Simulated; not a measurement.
# Sc on the Ga site in GaN: how the atoms around it move

Sc on the Ga site in GaN, a crystal with space group P6₃mc: neutral, in a supercell of 72 atoms. The atoms were relaxed with r²SCAN.

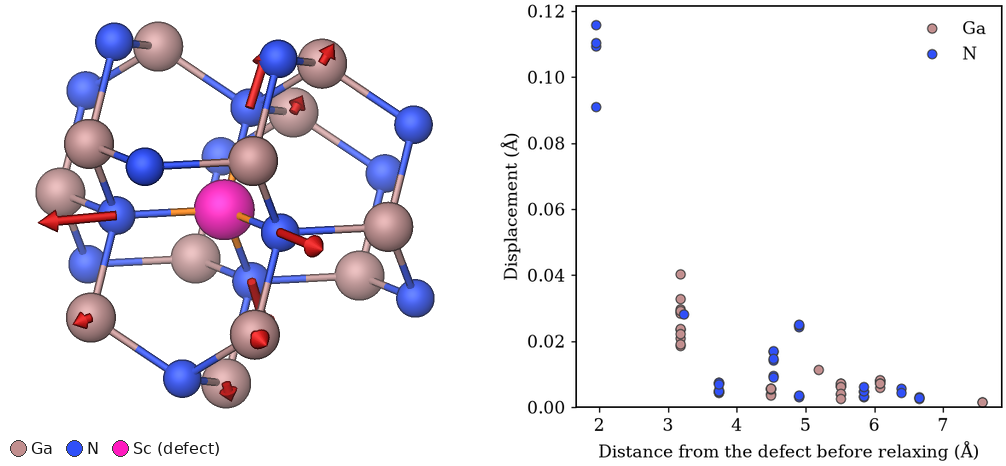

Left: the surroundings of the defect before relaxing, with arrows 13 times as long as the displacements. Right: how far each other atom moves.

The nearest neighbours of the Sc atom are four N. Their distance from it grows from 1.95 to 2.05 Å on average. The largest displacement of another atom is 0.12 Å; beyond 4.8 Å, half the shortest distance between a defect and its periodic image, no atom moves by more than 0.03 Å.

The run (relaxation of atoms, r2SCAN, ScGa35N36, 72 atoms, k-mesh 1×1×1, cutoff 500 eV) took 4.3 min on 4 threads of Arm Neoverse V1, shared host.
